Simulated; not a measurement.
**Single-point calculation, with input and output: Zn₃Cr**

- system: Zn₃Cr (Pm-3m, 4 atoms in the cell)
- method: DFT LDA, scalar-relativistic, plane waves, PAW, spin-polarised

The structure derives from a Materials Project entry. It belongs to a series of runs on one base structure; here: input drawn at random. Figures and captions count atoms from 1; the log counts them from 0 in places.

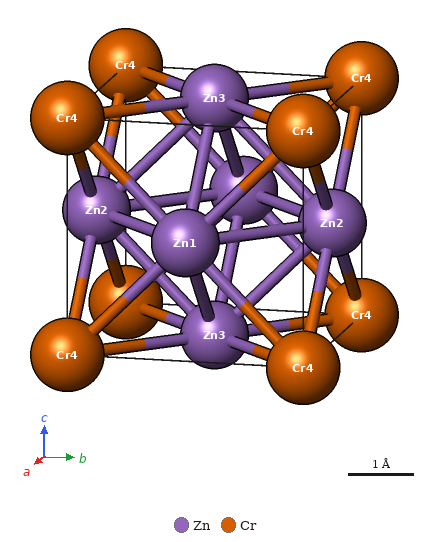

Figure 1. The structure (ball-and-stick view of the cell of the calculation, seen slightly off an axis; atoms are numbered from 1 in the order of the input). Near neighbours in the crystal (not all of them lie inside the picture): Zn has 4 Cr at 2.67 Å and 8 Zn at 2.67 Å; Cr has 12 Zn at 2.67 Å.

## Input file
```yaml
crystal:
  lattice:
    - [3.777758, 0.0, 0.0]
    - [0.0, 3.777758, 0.0]
    - [0.0, 0.0, 3.777758]
  atoms:
    - { symbol: Zn, position: [0.0, 0.5, 0.5] }
    - { symbol: Zn, position: [0.5, 0.0, 0.5] }
    - { symbol: Zn, position: [0.5, 0.5, 0.0] }
    - { symbol: Cr, position: [0.0, 0.0, 0.0], spin: 2.36 }
basis:
  ecutwfc: 170
kpoints:
  mp_grid: { kspacing: 0.45 }
hamiltonian:
  xc: lda
scf:
  occupations: { method: gaussian, width: 0.1 }
  lower_state_search: "off"
  max_iter: 300
output:
  forces: true
  stress: true
  eigenvalues: true
  populations: true
magnetization:
  spin_polarized: true
accuracy: high
```

Machine: 1 thread of an x86-64 CPU, shared host.

Launched with:
```bash
dft run input.yaml --threads 1 --pin off --max-ram 1331MiB --backend cpu --events-out ev --progress --plain --runs-dir out
```

## Output
```
Warning: basis.ecutwfc = 170 eV is below the records' recommended 420 eV, and the density's cutoff is lower with it unless basis.ecutrho_ratio is high enough to keep the records' density cutoff: compare with a run at a higher cutoff
Engine: dft, x86_64-unknown-linux-gnu
Pseudopotentials: kind: paw
Pseudopotential: Zn, paw, valence charge 12, recommended cutoff 420 eV (normal), Zn.paw
Pseudopotential: Cr, paw, valence charge 14, recommended cutoff 420 eV (normal), Cr.paw
Functional definition: SPW92
  exchange = slater_x
  correlation = pw_c
Crystal: 4 atoms, lattice volume = 53.914 Å³
Basis set: ecut = 170 eV, 257 PW (Γ)
Bands: 32, of which v1, the nominal top of the filled ones, is band 25 counted from 1 (24 counted from 0)
Symmetry: 48 space group operations
Space group: Pm-3m (ITA 221), of the structure as read, at distance tolerance 3.8e-5 Å
Magnetic group: BNS 221.92 (UNI 1594), of the structure as read, at distance tolerance 3.8e-5 Å
k-points: 10 of 64
Non-local potential: Zn, projectors of the file, l = 0: 2, l = 1: 2, l = 2: 3, l = 3: 1
Non-local potential: Cr, projectors of the file, l = 0: 3, l = 1: 2, l = 2: 3, l = 3: 1
PAW form: soft (Blöchl's): semilocal exchange-correlation on the pseudo side does not see the compensation charge
PAW frozen core: Zn, regenerated for the run's functional, and the local potential with it (the file was generated under x = pbe(κ = 0.804, μ = 0.2195149727645171), c = pbe(β = 0.06672455060314922))
PAW frozen core: Cr, regenerated for the run's functional, and the local potential with it (the file was generated under x = pbe(κ = 0.804, μ = 0.2195149727645171), c = pbe(β = 0.06672455060314922))
PAW one-centre angular grid: Zn, 590 points (default); XC on 64 Gauss nodes
PAW one-centre angular grid: Cr, 590 points (default); XC on 64 Gauss nodes
Initial density: superposition of atomic densities (chi_scale 0.1, normalization cell)
Starting moments: Σ|m| = 2.36 μB on 1 of 4 sites
Initial wavefunctions: pseudopotential atomic-orbital guess
Functional: x = slater, c = lda
SCF iter   1: F=—  HF=-13019.799241 eV  |F-HF|=—  |Δ(HF+E_count)|=         —  Δρ=2.48e-1 (↑2.48e-1 ↓1.42e-1)  dr2=5.17e1  dr2_m=3.10e0  M=0.812 μB ∫|m|=1.068 μB  β_m=0.30  ethr=3.10e-3  ⟨swp⟩=5.3  Hψ=2161  notcnv=0
preconditioner: auto → Kerker (q_TF=auto, 2.694 Å⁻¹)  [metal: Δε(μ)=0.014 eV  Ē_g=10.154 eV  σ=0.100 eV  W_gap=0.08  n_scr=18 (ndim 8)  ℏωp=32.8 eV  f_vac=0.008  D(μ)=3.34/eV (n_scr^D=32)]
spin=Collinear: Kerker preconditioning applied to the charge; magnetization (m = ρ↑ − ρ↓) channel mixes plain (no charge-response kernel on spin).
SCF iter   2: F=—  HF=-12997.350153 eV  |F-HF|=—  |Δ(HF+E_count)|=    2.24e1  Δρ=1.07e-1 (↑1.07e-1 ↓5.36e-2)  dr2=7.67e0  dr2_m=7.99e-1  M=1.135 μB ∫|m|=1.424 μB  β_m=0.30  ethr=3.10e-3  ⟨swp⟩=2.6  Hψ=1513  notcnv=0  defer=27
SCF iter   3: F=—  HF=-12991.636916 eV  |F-HF|=—  |Δ(HF+E_count)|=    5.71e0  Δρ=3.24e-2 (↑2.34e-2 ↓3.24e-2)  dr2=2.51e0  dr2_m=9.70e-2  M=1.487 μB ∫|m|=1.766 μB  β_m=1.00  ethr=3.10e-3  ⟨swp⟩=2.1  Hψ=1412  notcnv=0  defer=31
SCF iter   4: F=—  HF=-12991.707368 eV  |F-HF|=—  |Δ(HF+E_count)|=   7.05e-2  Δρ=2.48e-2 (↑2.48e-2 ↓1.98e-2)  dr2=2.11e0  dr2_m=4.40e-3  M=1.484 μB ∫|m|=1.796 μB  β_m=1.00  ethr=3.10e-3  ⟨swp⟩=1.0  Hψ=800  notcnv=0  defer=31
SCF iter   5: F=—  HF=-12992.555118 eV  |F-HF|=—  |Δ(HF+E_count)|=   8.48e-1  Δρ=6.64e-2 (↑6.64e-2 ↓3.65e-2)  dr2=7.74e0  dr2_m=1.23e-1  M=1.089 μB ∫|m|=1.463 μB  β_m=0.30  ethr=3.10e-3  ⟨swp⟩=2.5  Hψ=1291  notcnv=0  defer=36
SCF iter   6: F=—  HF=-12992.132383 eV  |F-HF|=—  |Δ(HF+E_count)|=   4.23e-1  Δρ=3.50e-2 (↑3.50e-2 ↓1.99e-2)  dr2=2.09e0  dr2_m=3.28e-2  M=1.148 μB ∫|m|=1.514 μB  β_m=1.00  ethr=3.10e-3  ⟨swp⟩=2.0  Hψ=881  notcnv=0  defer=33
SCF iter   7: F=—  HF=-12991.919497 eV  |F-HF|=—  |Δ(HF+E_count)|=   2.13e-1  Δρ=8.08e-3 (↑5.22e-3 ↓8.08e-3)  dr2=1.24e-1  dr2_m=1.41e-3  M=1.184 μB ∫|m|=1.533 μB  β_m=1.00  ethr=3.10e-3  ⟨swp⟩=2.1  Hψ=800  notcnv=0  defer=28
SCF iter   8: F=—  HF=-12991.967076 eV  |F-HF|=—  |Δ(HF+E_count)|=   4.76e-2  Δρ=2.81e-3 (↑2.21e-3 ↓2.81e-3)  dr2=5.51e-3  dr2_m=2.87e-4  M=1.205 μB ∫|m|=1.546 μB  β_m=1.00  ethr=2.49e-4  ⟨swp⟩=1.4  Hψ=816  notcnv=0  defer=25
SCF iter   9: F=—  HF=-12991.992227 eV  |F-HF|=—  |Δ(HF+E_count)|=   2.52e-2  Δρ=1.40e-3 (↑1.40e-3 ↓1.12e-3)  dr2=3.22e-3  dr2_m=2.56e-5  M=1.212 μB ∫|m|=1.550 μB  β_m=1.00  ethr=1.10e-5  ⟨swp⟩=2.0  Hψ=1096  notcnv=0  defer=25
SCF iter  10: F=—  HF=-12991.992032 eV  |F-HF|=—  |Δ(HF+E_count)|=   1.95e-4  Δρ=6.73e-4 (↑4.12e-4 ↓6.73e-4)  dr2=4.88e-4  dr2_m=1.61e-5  M=1.207 μB ∫|m|=1.544 μB  β_m=0.30  ethr=6.43e-6  ⟨swp⟩=2.8  Hψ=975  notcnv=0  defer=25
Mixer restart at iter 10: flushing history
spin-set hold released at iteration 10 (site moments contracting): the magnetisation degrees of freedom join the quasi-Newton model from the next iteration; the mixer history was flushed
SCF iter  11: F=—  HF=-12991.992721 eV  |F-HF|=—  |Δ(HF+E_count)|=   6.90e-4  Δρ=6.54e-4 (↑2.72e-4 ↓6.54e-4)  dr2=2.99e-4  dr2_m=4.24e-5  M=1.204 μB ∫|m|=1.540 μB  β_m=0.65  ethr=9.77e-7  ⟨swp⟩=1.0  Hψ=614  notcnv=0  defer=25
SCF iter  12: F=—  HF=-12991.993447 eV  |F-HF|=—  |Δ(HF+E_count)|=   7.26e-4  Δρ=5.66e-4 (↑5.66e-4 ↓2.47e-4)  dr2=6.91e-5  dr2_m=7.91e-5  M=1.193 μB ∫|m|=1.523 μB  β_m=0.82  ethr=5.98e-7  ⟨swp⟩=2.0  Hψ=1110  notcnv=0  defer=25
SCF iter  13: F=—  HF=-12991.993475 eV  |F-HF|=—  |Δ(HF+E_count)|=   2.75e-5  Δρ=3.34e-4 (↑7.27e-5 ↓3.34e-4)  dr2=1.16e-4  dr2_m=9.25e-6  M=1.193 μB ∫|m|=1.520 μB  β_m=0.79  ethr=1.38e-7  ⟨swp⟩=2.0  Hψ=1107  notcnv=0  defer=25
SCF iter  14: F=—  HF=-12991.993471 eV  |F-HF|=—  |Δ(HF+E_count)|=   3.60e-6  Δρ=5.41e-5 (↑2.58e-5 ↓5.41e-5)  dr2=6.79e-7  dr2_m=7.12e-7  M=1.190 μB ∫|m|=1.516 μB  β_m=0.87  ethr=1.38e-7  ⟨swp⟩=1.5  Hψ=653  notcnv=0  defer=25
SCF iter  15: F=—  HF=-12991.993472 eV  |F-HF|=—  |Δ(HF+E_count)|=   5.99e-7  Δρ=1.17e-5 (↑9.73e-6 ↓1.17e-5)  dr2=2.69e-7  dr2_m=2.88e-9  M=1.189 μB ∫|m|=1.514 μB  β_m=0.93  ethr=1.36e-9  ⟨swp⟩=2.0  Hψ=761  notcnv=0  defer=25
iter 16 met the thresholds in force, and the SCF goes on for the forces or the stress (scf.convergence.dr2_threshold)
SCF iter  16: F=-12991.993472 eV  HF=-12991.993472 eV  |F-HF|=7.90e-9  |Δ(HF+E_count)|=   2.30e-8  Δρ=2.31e-6 (↑2.31e-6 ↓1.21e-6)  dr2=1.07e-8  dr2_m=3.51e-10  M=1.189 μB ∫|m|=1.514 μB  β_m=0.97  ethr=2.00e-10  ⟨swp⟩=5.7  Hψ=2220  notcnv=0
SCF iter  17: F=—  HF=-12991.993472 eV  |F-HF|=—  |Δ(HF+E_count)|=   1.40e-9  Δρ=1.16e-6 (↑1.16e-6 ↓8.97e-7)  dr2=3.76e-9  dr2_m=1.10e-11  M=1.189 μB ∫|m|=1.514 μB  β_m=0.98  ethr=2.14e-11  ⟨swp⟩=1.5  Hψ=632  notcnv=0
SCF iter  18: F=—  HF=-12991.993472 eV  |F-HF|=—  |Δ(HF+E_count)|=  4.97e-10  Δρ=2.10e-7 (↑2.10e-7 ↓1.01e-7)  dr2=5.52e-11  dr2_m=2.11e-12  M=1.189 μB ∫|m|=1.514 μB  β_m=0.99  ethr=1.00e-12  ⟨swp⟩=2.7  Hψ=1876  notcnv=0
SCF iter  19: F=-12991.993472 eV  HF=-12991.993472 eV  |F-HF|=0.00e0  |Δ(HF+E_count)|=  7.28e-12  Δρ=2.11e-8 (↑2.11e-8 ↓1.48e-8)  dr2=4.78e-13  dr2_m=4.56e-14  M=1.189 μB ∫|m|=1.514 μB  ethr=1.00e-12  ⟨swp⟩=3.0  Hψ=1327  notcnv=0
SCF 1 converged in 19 iterations: F = -12991.993472 eV  dr2 = 4.78e-13
  greatest PAW one-centre occupation: 1.064 electrons in one spin orbital (limit 2), on the Cr atom at site 3 (counted from 0), in its partial waves of l = 1
```

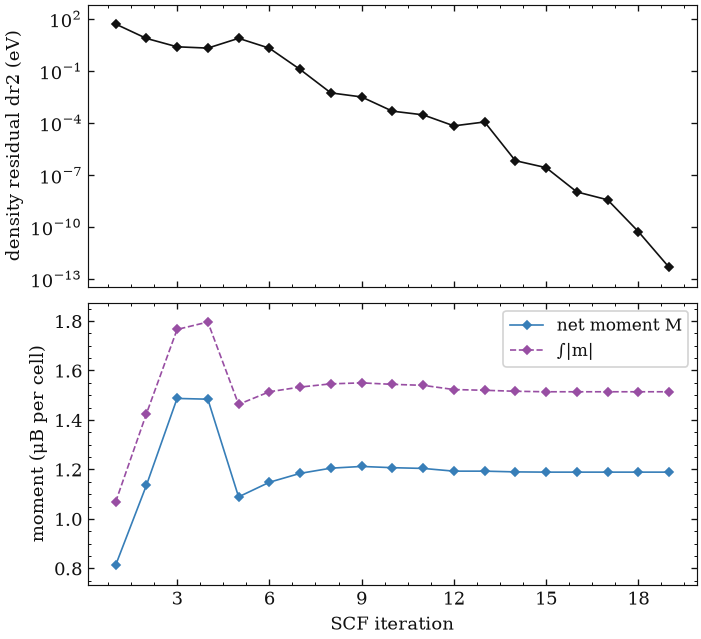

Figure 2. Convergence of the self-consistent field: density residual dr2 and magnetic moment against the SCF iteration. The residual comes down, with one marked jump up, by a factor of about 4, at step 5. The net moment goes from 0.8 to 1.2 μB per cell.

```
SCF converged after 19 iterations
Magnetization: 1.1893 μB (25.5946 up, 24.4054 down)
Absolute magnetization: 1.5117 μB (∫|ρ↑−ρ↓|, with the PAW one-centre terms)
Spin contamination: 0.0402 ħ² per cell (⟨S²⟩ above its minimum at these occupations)
Per-site moments (μB) at R_I (Å): [(-0.03478111166524665, 1.1019022985362135), (-0.0347811116652467, 1.1019022985362135), (-0.03478111166524662, 1.1019022985362135), (1.2930482342240293, 1.1019022985362135)]
Free energy (F): -12991.993472 eV
Harris-Foulkes:  -12991.993472 eV  (|F-HF|=0.00e0)
Internal energy: -12991.983990 eV  (E = F + TS)
E sigma→0 (E₀):  -12991.988731 eV
Entropy (-TS):   -0.009482 eV (-2.371 meV/atom)
Fermi energy:    12.349222 eV
--- Per-component energies (eV) ---
  E_band       = -196.637979
  E_kinetic    = 846.164921
  E_local      = -5639.517922  (includes V_loc(G=0)·N_el)
  E_nonlocal   = 2012.126585
  E_hartree    = 2337.061160
  E_xc         = -561.220885
  E_vxc        = -358.290787  (∫ρ·V_xc dr)
  E_paw        = -6518.153709  (= ΣΔE_a)
  E_vpaw       = -1731.928144  (= ΣTr[D̂ρ^β])
  E_aug_tail   = 0.685033  (compensation charges beyond the density's cutoff)
  E_ewald      = -5474.165721
  E_core_change = 5.036549  (= ΣΔE_core)
  E_smearing   = -0.009482  (= −TS)
  E_closure    = 0.000000  (closes the sum)
  Σ components = -12991.993472   (vs F -12991.993472, Δ=0.00e0)
--- Forces (eV/Å), atoms counted from 1 ---
  atom   1  Zn     0.00000000    -0.00000000    -0.00000000
  atom   2  Zn     0.00000000    -0.00000000    -0.00000000
  atom   3  Zn     0.00000000     0.00000000     0.00000000
  atom   4  Cr    -0.00000000     0.00000000    -0.00000000
  max |Σ_I F_I| component: 1.02e-28 eV/Å
--- Stress (GPa, compression-positive) ---
      -14.974878       0.000000       0.000000
        0.000000     -14.974878       0.000000
        0.000000       0.000000     -14.974878
  P = ⅓ Tr σ = -14.9749 GPa (-149.749 kbar)
--- Band table (eV; the first three rows and the last of 20) ---
  k-point 0 ↑: bands = ["-63.3959", "-33.8721", "-33.8721", "-33.8721", "0.4290", "0.4290", "0.4290", "0.5004", "0.5004", "0.8124", "0.8237", "0.8237", "0.8237", "0.9745", "0.9745", "0.9745", "1.1078", "1.1078", "1.4365", "2.5894", "10.8748", "10.8748", "12.4130", "12.4130", "12.4130", "12.8172", "12.8172", "12.8172", "17.9729", "17.9729", "18.2654", "22.0130"]
  k-point 1 ↑: bands = ["-63.5880", "-34.3264", "-34.0590", "-34.0590", "0.0005", "0.0696", "0.0696", "0.1450", "0.2254", "0.2254", "0.3487", "0.4645", "0.5346", "0.5639", "0.5692", "0.6528", "0.6528", "0.8741", "1.2356", "3.2456", "8.5298", "11.0072", "11.0971", "11.0971", "11.8203", "11.8768", "14.2374", "14.2374", "17.1465", "18.0263", "20.5913", "20.5913"]
  k-point 2 ↑: bands = ["-63.2883", "-33.8070", "-33.7266", "-33.7266", "0.3798", "0.3798", "0.3806", "0.5017", "0.5378", "0.6788", "0.7676", "0.7676", "0.7945", "0.8572", "0.9431", "1.3302", "1.3302", "1.3854", "2.1010", "5.0228", "5.6785", "11.3474", "11.3474", "11.8881", "11.9471", "12.6447", "16.5575", "17.1339", "17.1339", "17.3434", "17.3434", "18.7586"]
  k-point 9 ↓: bands = ["-62.5425", "-33.1258", "-33.1258", "-33.1258", "0.1232", "0.1232", "0.1232", "0.2089", "0.2089", "0.2089", "0.2158", "0.2158", "0.3694", "0.3694", "0.3694", "0.5026", "0.5026", "0.5026", "0.8712", "9.3445", "9.3445", "9.3445", "9.7033", "11.0703", "11.0703", "11.0703", "12.9865", "12.9865", "15.8893", "15.8893", "15.8893", "16.2176"]
--- Löwdin populations: 4 sites ---
  site symbol       q [e]    m [muB]
     0     Zn     11.1878    -0.0285
     1     Zn     11.1878    -0.0285
     2     Zn     11.1878    -0.0285
     3     Cr     15.1568     1.4162
  spilling = 0.025596 (of n_electrons = 50.000000)
```

## File populations.tsv
```
# site	symbol	l	j	q_up	q_dn
# orbitals = lowdin
# n_electrons = 50.000000
# spilling = 0.025596
0	Zn	0_4S	-	0.607303	0.636335
0	Zn	2_3D	-	4.972352	4.971810
1	Zn	0_4S	-	0.607303	0.636335
1	Zn	2_3D	-	4.972352	4.971810
2	Zn	0_4S	-	0.607303	0.636335
2	Zn	2_3D	-	4.972352	4.971810
3	Cr	0_3S	-	0.996587	0.996647
3	Cr	0_4S	-	0.483228	0.484896
3	Cr	1_3P	-	2.993039	2.993233
3	Cr	2_3D	-	3.813664	2.395496
```

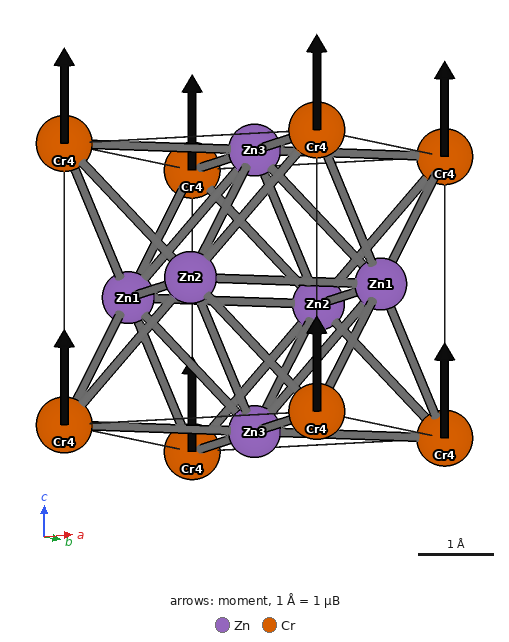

Figure 3. Magnetic moments of the sites as black arrows (ball-and-stick view of the cell of the calculation, seen at an oblique angle; atoms are numbered from 1 in the order of the input); small moments hardly show. The run is collinear, so the axis drawn is arbitrary. Site moments: Cr4 (1.29 μB). They are counted near the atoms and needn't add up to the moment of the cell.

## Results in brief

| quantity | value |
| --- | --- |
| outcome | converged |
| space group (tolerance 0.01 Å) | Pm-3m (221) |
| electrons treated | 50 |
| free energy | −12991.9935 eV |
| Fermi energy | 12.349 eV |
| gap on the k-point mesh | none (metallic) |
| net moment of the cell | 1.19 μB |
| integrated absolute moment | 1.51 μB |
| pressure | −14.97 GPa |
| largest force (length of the vector) | under 0.001 eV/Å |
| wall time | 5.9 s |
| peak memory | 0.29 GiB |

## Remarks

The program warns: the cutoff is below the recommended one.
